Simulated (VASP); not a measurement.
# Bands of ZrO₂ along high-symmetry lines

ZrO₂, cubic, space group Fm3̄m (No. 225), a = 5.143 Å. The bands below were computed with HSE06 in VASP (a plane-wave cutoff of 460 eV and 5 × 5 × 5 k-points). Dots are the computed points. Zero is the top of the valence band.

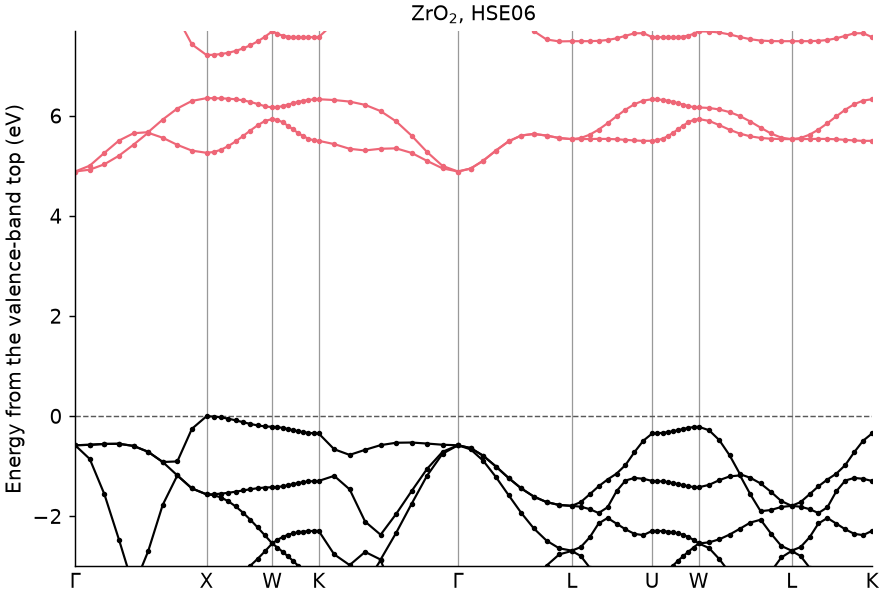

On the lines shown, the highest filled state is at X, the lowest empty one at Γ. The gap between them is 4.89 eV and indirect; the smallest vertical gap is 5.26 eV, at X. Pure ZrO₂ takes this form only at high temperature.

Run time: 19 min on 4 MPI ranks of AMD EPYC 7R43 (Zen 3), shared host (VASP, SCF and bands, HSE06, ZrO2, 3 atoms, k-mesh 5×5×5, cutoff 460 eV).
